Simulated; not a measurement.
# Magnetic state of hypothetical Gd2BF from several starts, part 2 of 2

Wanted: the moments of hypothetical Gd2BF and the energy of each order that was tried.

Plane-wave spin-polarised DFT; first run at PBE with U = 3.6 eV on Gd f; each input names its own settings.

So far: The structure; Coarse relaxation; Relaxing the structure.

In doubt: couplings from runs with rigid moments are approximate, which bears on exchange couplings and what follows from them.

### Step 4. Start 1: ferro ++

Level of this step: PBE with U = 3.6 eV on Gd f; plane-wave spin-polarised DFT, collinear, default PAW files, self-consistent single point.

A self-consistent run from these starting moments shows which magnetic state they lead to.

All moments start parallel, the simplest order.

Input file input.yaml:

```yaml
crystal:
  lattice:
    - [1.89892167, 1.09634294, 6.02227254]
    - [-1.89892167, 1.09634294, 6.02227254]
    - [0.0, -2.19268587, 6.02227254]
  atoms:
    - { symbol: Gd, position: [0.75632777, 0.75632777, 0.75632777], spin: 7.0 }
    - { symbol: Gd, position: [0.24367223, 0.24367223, 0.24367223], spin: 7.0 }
    - { symbol: B, position: [0.5, 0.5, 0.5] }
    - { symbol: F, position: [0.0, 0.0, 0.0] }
magnetization:
  spin_polarized: true
kpoints:
  mp_grid: { grid: [12, 12, 12] }
hamiltonian:
  xc: pbe
  hubbard:
    sites: [{ species: Gd, l: f, u_eff: 3.6 }]
    projectors: ortho-atomic
scf:
  occupations: { method: fermi_dirac, width: 0.1 }
checkpoint:
  write: ground.run
  compress: false
  write_wavefunctions: false
  write_every: 100000
```

On the command line:

```console
> dft run input.yaml --threads 2 --pin off --max-ram 5120MiB --backend cpu --events-out ev --progress --plain --runs-dir out
```

Numbers of over 12 decimals in the logs are rounded to 6 here.

What it wrote:

```text
[...]
Crystal: 4 atoms, lattice volume = 75.226 Å³
Basis set: ecut = 420 eV, 1479 PW (Γ), FFT grids on a1−a3, a2−a3, a3
Bands: 36, of which v1, the nominal top of the filled ones, is band 23 counted from 1 (22 counted from 0)
Symmetry: 12 space group operations
[...]
k-points: 189 of 1728
[...]
Starting moments: Σ|m| = 14 μB on 2 of 4 sites
[...]
SCF iter   1: F=—  HF=-19675.512686 eV  |F-HF|=—  |Δ(HF+E_count)|=         —  Δρ=2.72e-1 (↑2.67e-1 ↓2.72e-1)  dr2=4.17e2  dr2_m=1.57e-1  M=14.063 μB ∫|m|=14.192 μB  β_m=0.30  ethr=3.10e-3  ⟨swp⟩=5.5  Hψ=52303  notcnv=0
[...]
SCF iter   2: F=—  HF=-19636.136810 eV  |F-HF|=—  |Δ(HF+E_count)|=    3.94e1  Δρ=6.94e-2 (↑6.19e-2 ↓6.94e-2)  dr2=2.60e1  dr2_m=3.92e-1  M=14.000 μB ∫|m|=14.047 μB  β_m=0.30  ethr=3.10e-3  ⟨swp⟩=5.1  Hψ=43198  notcnv=0  defer=11
[...]
spin=Collinear: Resta preconditioning applied to the charge; magnetization (m = ρ↑ − ρ↓) channel mixes plain (no charge-response kernel on spin).
SCF iter   3: F=—  HF=-19633.150534 eV  |F-HF|=—  |Δ(HF+E_count)|=    2.99e0  Δρ=3.91e-2 (↑3.46e-2 ↓3.91e-2)  dr2=1.22e1  dr2_m=2.38e-1  M=14.032 μB ∫|m|=14.123 μB  β_m=0.51  ethr=3.10e-3  ⟨swp⟩=3.2  Hψ=32890  notcnv=0  defer=420
[...]
SCF iter  13: F=-19630.857767 eV  HF=-19630.857767 eV  |F-HF|=2.07e-8  |Δ(HF+E_count)|=   1.10e-7  Δρ=5.99e-6 (↑4.51e-6 ↓5.99e-6)  dr2=3.63e-8  dr2_m=9.87e-9  M=14.281 μB ∫|m|=14.450 μB  ethr=2.17e-10  ⟨swp⟩=5.8  Hψ=60633  notcnv=0
SCF 1 converged in 13 iterations: F = -19630.857767 eV  dr2 = 3.63e-8
[...]
SCF converged after 13 iterations
Magnetization: 14.2810 μB (30.1405 up, 15.8595 down)
Absolute magnetization: 14.4502 μB (∫|ρ↑−ρ↓|, with the PAW one-centre terms)
[...]
Per-site moments (μB) at R_I (Å): [(6.974670, 1.071185), (6.974670, 1.071185), (-0.070940, 1.071185), (-0.00157087, 1.124539)]
Free energy (F): -19630.857767 eV
[...]
Internal energy: -19630.783542 eV  (E = F + TS)
E sigma→0 (E₀):  -19630.820655 eV
Entropy (-TS):   -0.074225 eV (-18.556 meV/atom)
Fermi energy:    12.539892 eV
[...]
Occupation matrices written to <dir>
```

The job ended after 48 s (2 threads of Arm Neoverse V2, shared host; peak memory 1.1 GiB).

In the SCF lines HF is the Harris–Foulkes energy and dr2 the Hartree energy of the density residual, in eV; the loop may stop once dr2 is under the threshold and the program's other checks hold. Hψ counts applications of the Hamiltonian.

Site moment by atom:

| atom | site moment (μB) |
| --- | --- |
| Gd1 | 6.97 |
| Gd2 | 6.97 |
| B3 | -0.07 |
| F4 | 0.00 |

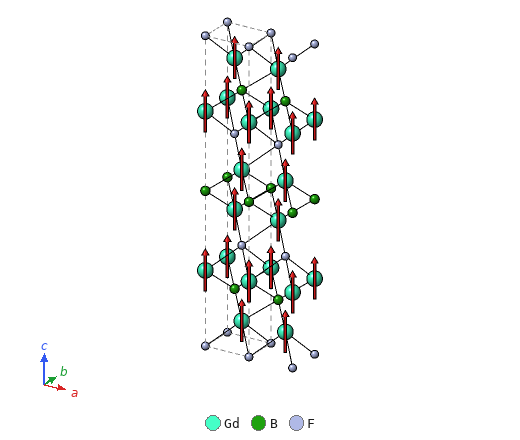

Site moment as arrows, the longest 6.97 μB. Up and down stand for the sign. Arrows give size and sign along the axis of quantisation, drawn up and down the page. Bonds to atoms that aren't drawn are left out. 2×1×1 conventional cells are drawn. Some periodic images of atoms are drawn too.

The run ends ferromagnetic, with moments up to 6.97 μB.

### Step 5. Run 2 (antiferro +−)

Now an order with opposed moments, at the same cutoff and smearing.

input.yaml: that of step 4 with these lines changed.

```diff
@@ -7,3 +7,3 @@
     - { symbol: Gd, position: [0.75632777, 0.75632777, 0.75632777], spin: 7.0 }
-    - { symbol: Gd, position: [0.24367223, 0.24367223, 0.24367223], spin: 7.0 }
+    - { symbol: Gd, position: [0.24367223, 0.24367223, 0.24367223], spin: -7.0 }
     - { symbol: B, position: [0.5, 0.5, 0.5] }
```

What it wrote:

```text
[...]
Crystal: 4 atoms, lattice volume = 75.226 Å³
Basis set: ecut = 420 eV, 1479 PW (Γ), FFT grids on a1−a3, a2−a3, a3
Bands: 36, of which v1, the nominal top of the filled ones, is band 23 counted from 1 (22 counted from 0)
Symmetry: 6 space group operations
[...]
k-points: 189 of 1728 (time reversal used)
[...]
Starting moments: Σ|m| = 14 μB on 2 of 4 sites
Starting magnetic order: antiferromagnet; an inversion exchanges its spin sublattices: spin-degenerate at every k-point
[...]
SCF iter   1: F=—  HF=-19675.528663 eV  |F-HF|=—  |Δ(HF+E_count)|=         —  Δρ=2.70e-1 (↑2.70e-1 ↓2.70e-1)  dr2=4.17e2  dr2_m=1.53e-1  M=0.000 μB ∫|m|=14.136 μB  β_m=0.30  ethr=3.10e-3  ⟨swp⟩=5.7  Hψ=54252  notcnv=0
[...]
SCF iter  14: F=-19630.868546 eV  HF=-19630.868546 eV  |F-HF|=1.98e-8  |Δ(HF+E_count)|=   1.33e-8  Δρ=1.85e-6 (↑1.85e-6 ↓1.55e-6)  dr2=1.15e-8  dr2_m=2.30e-10  M=0.000 μB ∫|m|=14.470 μB  ethr=6.48e-11  ⟨swp⟩=1.3  Hψ=37682  notcnv=0
SCF 1 converged in 14 iterations: F = -19630.868546 eV  dr2 = 1.15e-8
[...]
SCF converged after 14 iterations
Magnetization: 0.0000 μB (23.0000 up, 23.0000 down)
Absolute magnetization: 14.4699 μB (∫|ρ↑−ρ↓|, with the PAW one-centre terms)
[...]
Per-site moments (μB) at R_I (Å): [(6.991261, 1.071185), (-6.991257, 1.071185), (-1.0612868792843166e-6, 1.071185), (1.6180064168820705e-7, 1.124539)]
Free energy (F): -19630.868546 eV
[...]
Internal energy: -19630.803638 eV  (E = F + TS)
E sigma→0 (E₀):  -19630.836092 eV
Entropy (-TS):   -0.064909 eV (-16.227 meV/atom)
Fermi energy:    12.525482 eV
[...]
Occupation matrices written to <dir>
```

It took 81 s on 2 threads; peak memory 1.1 GiB; 2.7 min of CPU time.

Site moment by atom:

| atom | site moment (μB) |
| --- | --- |
| Gd1 | 6.99 |
| Gd2 | -6.99 |
| B3 | 0.00 |
| F4 | 0.00 |

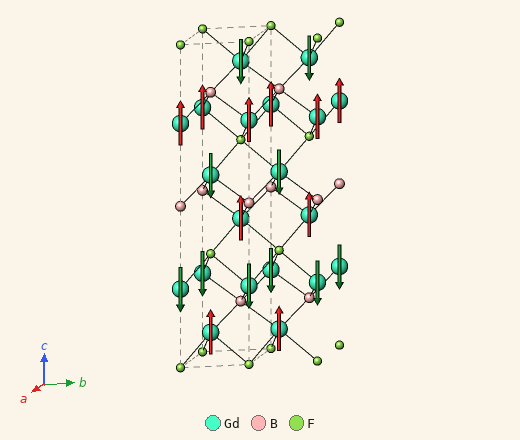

Site moment as arrows, the longest 6.99 μB. Up and down stand for the sign. Arrows give size and sign along the axis of quantisation, drawn up and down the page. The two directions have two colours. Bonds to atoms that aren't drawn are left out. 1×2×1 conventional cells are drawn. Some periodic images of atoms are drawn too.

The run ends antiferromagnetic, with moments up to 6.99 μB, 2.69 meV an atom below the first run in free energy.

### Step 6. Order 3, typed as antiferro q=(0,1/2,1/2) +−−+

Wavevectors q are in fractions of the reciprocal vectors of the first cell as typed.

The cell is doubled to 8 atoms to hold this order.

input.yaml, the sections that differ from step 5:

```yaml
crystal:
  lattice:
    - [1.89892167, 1.09634294, 6.02227254]
    - [-3.79784334, 2.19268588, 12.04454508]
    - [-1.89892167, -1.09634293, 12.04454508]
  atoms:
    - { symbol: Gd, position: [0.75632777, 0.0, 0.75632777], spin: 7.0 }
    - { symbol: Gd, position: [0.75632777, 0.5, 0.75632777], spin: -7.0 }
    - { symbol: Gd, position: [0.24367223, 0.0, 0.24367223], spin: -7.0 }
    - { symbol: Gd, position: [0.24367223, 0.5, 0.24367223], spin: 7.0 }
    - { symbol: B, position: [0.5, 0.0, 0.5] }
    - { symbol: B, position: [0.5, 0.5, 0.5] }
    - { symbol: F, position: [0.0, 0.0, 0.0] }
    - { symbol: F, position: [0.0, 0.5, 0.0] }
kpoints:
  mp_grid: { grid: [12, 6, 12] }
# magnetization, hamiltonian, scf, checkpoint: as in step 5
```

What it wrote:

```text
Engine: dft, aarch64-unknown-linux-gnu
Pseudopotentials: kind: paw
Pseudopotential: Gd, paw, valence charge 18, recommended cutoff 420 eV (normal), Gd.paw
Pseudopotential: B, paw, valence charge 3, recommended cutoff 420 eV (normal), B.paw
Pseudopotential: F, paw, valence charge 7, recommended cutoff 420 eV (normal), F.paw
Functional definition: PBE
  parameter kappa = 0.804
  parameter beta = 0.066725
  exchange = pbe_x(kappa = kappa, mu = beta*pi^2/3)
  correlation = pbe_c(beta = beta)
Crystal: 8 atoms, lattice volume = 150.451 Å³
[...]
SCF iter   4: F=—  HF=-39262.219920 eV  |F-HF|=—  |Δ(HF+E_count)|=    5.39e0  Δρ=1.82e-2 (↑1.82e-2 ↓1.82e-2)  dr2=3.72e0  dr2_m=3.31e-2  M=0.000 μB ∫|m|=28.633 μB  β_m=0.62  ethr=3.10e-3  ⟨swp⟩=3.7  Hψ=89845  notcnv=2  defer=13
SCF iter   5: F=—  HF=-39261.840697 eV  |F-HF|=—  |Δ(HF+E_count)|=   3.79e-1  Δρ=7.51e-3 (↑7.51e-3 ↓7.50e-3)  dr2=7.43e-1  dr2_m=1.10e-2  M=0.000 μB ∫|m|=28.811 μB  β_m=0.63  ethr=3.10e-3  ⟨swp⟩=2.7  Hψ=74194  notcnv=0  defer=2
SCF iter   6: F=—  HF=-39261.752072 eV  |F-HF|=—  |Δ(HF+E_count)|=   8.86e-2  Δρ=3.11e-3 (↑3.11e-3 ↓3.11e-3)  dr2=7.27e-2  dr2_m=1.25e-3  M=0.000 μB ∫|m|=28.941 μB  β_m=0.77  ethr=8.08e-4  ⟨swp⟩=4.3  Hψ=80801  notcnv=0  defer=12
```

Run time: 4.5 min. Hardware: 2 threads; peak memory 3.9 GiB.

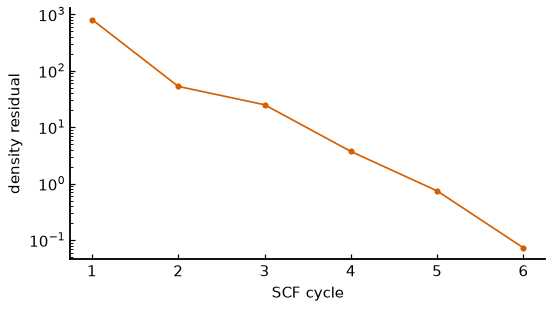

Residual by cycle in this run.

The run was cut off at its time limit.

After 6 cycles the residual stands at 0.073.

### Step 7. Order 4, typed as antiferro q=(0,1/2,1/2) +−+−

The cell is doubled to 8 atoms to hold this order.

input.yaml: that of step 6 with these lines changed.

```diff
@@ -8,4 +8,4 @@
     - { symbol: Gd, position: [0.75632777, 0.5, 0.75632777], spin: -7.0 }
-    - { symbol: Gd, position: [0.24367223, 0.0, 0.24367223], spin: -7.0 }
-    - { symbol: Gd, position: [0.24367223, 0.5, 0.24367223], spin: 7.0 }
+    - { symbol: Gd, position: [0.24367223, 0.0, 0.24367223], spin: 7.0 }
+    - { symbol: Gd, position: [0.24367223, 0.5, 0.24367223], spin: -7.0 }
     - { symbol: B, position: [0.5, 0.0, 0.5] }
```

What it wrote:

```text
Engine: dft, aarch64-unknown-linux-gnu
Pseudopotentials: kind: paw
Pseudopotential: Gd, paw, valence charge 18, recommended cutoff 420 eV (normal), Gd.paw
Pseudopotential: B, paw, valence charge 3, recommended cutoff 420 eV (normal), B.paw
Pseudopotential: F, paw, valence charge 7, recommended cutoff 420 eV (normal), F.paw
Functional definition: PBE
  parameter kappa = 0.804
  parameter beta = 0.066725
  exchange = pbe_x(kappa = kappa, mu = beta*pi^2/3)
  correlation = pbe_c(beta = beta)
Crystal: 8 atoms, lattice volume = 150.451 Å³
[...]
SCF iter   4: F=—  HF=-39262.200870 eV  |F-HF|=—  |Δ(HF+E_count)|=    5.20e0  Δρ=1.87e-2 (↑1.87e-2 ↓1.86e-2)  dr2=3.70e0  dr2_m=4.69e-2  M=-0.000 μB ∫|m|=28.747 μB  β_m=0.61  ethr=3.10e-3  ⟨swp⟩=3.3  Hψ=89715  notcnv=0  defer=11
SCF iter   5: F=—  HF=-39261.867846 eV  |F-HF|=—  |Δ(HF+E_count)|=   3.33e-1  Δρ=7.75e-3 (↑7.69e-3 ↓7.75e-3)  dr2=7.50e-1  dr2_m=1.45e-2  M=-0.000 μB ∫|m|=28.993 μB  β_m=0.64  ethr=3.10e-3  ⟨swp⟩=2.6  Hψ=73392  notcnv=0
SCF iter   6: F=—  HF=-39261.790545 eV  |F-HF|=—  |Δ(HF+E_count)|=   7.73e-2  Δρ=3.11e-3 (↑3.11e-3 ↓3.11e-3)  dr2=6.66e-2  dr2_m=2.02e-3  M=-0.001 μB ∫|m|=29.220 μB  β_m=0.77  ethr=8.15e-4  ⟨swp⟩=4.6  Hψ=79810  notcnv=0  defer=35
```

Wall time 4.5 min (2 threads); peak memory 3.9 GiB.

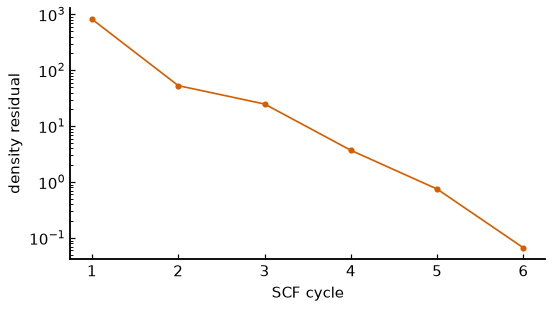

Residual by cycle in this run.

The run was cut off at its time limit.

After 6 cycles the residual stands at 0.067.

### Step 8. Energies of the orders

Lowest of the starts tried; no proof of the ground state. Ranking, by row:

| typed order | final state | order kept | energy over the lowest (meV an atom) | energy (meV a magnetic atom) | largest moment (μB) | net moment (μB a cell) | atoms |
| --- | --- | --- | --- | --- | --- | --- | --- |
| antiferro +- | antiferromagnetic | yes | 0 | 0 | 6.991 | 0 | 4 |
| ferro ++ | ferromagnetic | yes | 2.695 | 5.39 | 6.975 | 14.28 | 4 |

### Step 9. Outcome

```
lowest state found                : antiferromagnetic (typed antiferro +−)
largest site moment in that state : 6.99 μB
net moment a cell in that state   : 0 μB
next state                        : ferromagnetic, 5.39 meV a magnetic atom higher
```

In words: Of the runs that finished, the antiferromagnetic state from the start «antiferro +−» lies lowest, with moments up to 6.99 μB, 5.4 meV a magnetic atom below the next, a ferromagnetic state. The moments on Gd change by no more than 1 % between the orders, so they keep their size. A coupling run on the lowest state with moments reads a negative rotation (-14 meV a cell at q = (0.00, 0.00, -0.50) of its cell, a point of a coarse mesh), so another order, collinear or not, may lie lower; for orders in the ranking the self-consistent energies outweigh this reading. Not in the ranking, since the run did not finish: «antiferro q=(0,1/2,1/2) +−−+» and «antiferro q=(0,1/2,1/2) +−+−». These are free energies at a smearing of 0.1 eV. Over both relaxations the volume changed by -4.4 %. The shortest Gd–Gd distance went from 3.32 to 3.54 Å.

What this leaves open: Only free energies at a smearing of 0.1 eV are compared; with states at the Fermi level the differences shift at zero width. Only the starts of this study were tried; further patterns, canted and longer-period orders are not in the ranking. The 4f shell is half filled, so it carries no orbital moment to first order.

[Logs and program files are shortened in this print: banners, set-up blocks, solver, clock and traceback lines can be left out without a mark of their own.]

[Logs are printed without paths, hosts, clocks, repeated set-up lines and the standing remarks that a program may print on its own settings, such as how far it seeks lower states.]

[Hosts, paths, dates, database ids (printed as entryN), source tags and the programs' standing remarks are cut or masked in the printed files.]

[Where a cell is said to come from a database of computed structures, the database is the Materials Project.]
